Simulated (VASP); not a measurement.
# Where the states of InP lie

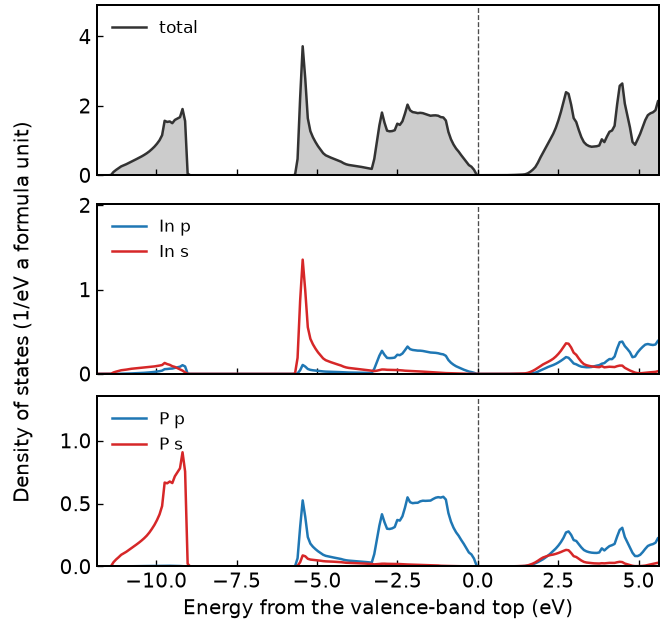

InP, cubic, space group F4̄3m (No. 216), a = 5.891 Å. Calculated in VASP with the PBE-D3(BJ) functional (10 × 10 × 10 k-points). The cell was relaxed with PBE-D3(BJ). Zero is the top of the valence band.

Between 0 and 0.63 eV the mesh has no states: that is the gap. The filled states reach without a break from zero down to about −5.7 eV and hold 6 electrons a formula unit. The next group, from −11.3 to −9.0 eV, holds 2 electrons: mainly P s (about 45 %). The run's other 10 electrons a formula unit lie deeper. Gaps from PBE tend to be too small. Just above the gap the states are so sparse that the curve seems empty up to about 1.5 eV. Shares are parts of the total, and like the curves by orbital they count only what lies inside spheres round the atoms. No spin–orbit coupling is included, which for In changes the states noticeably.

The run (VASP, SCF and DOS, PBE+D3(BJ), InP, 2 atoms, k-mesh 10×10×10, cutoff 400 eV) took 19 s on 2 MPI ranks of AMD EPYC 7R43 (Zen 3), shared host.
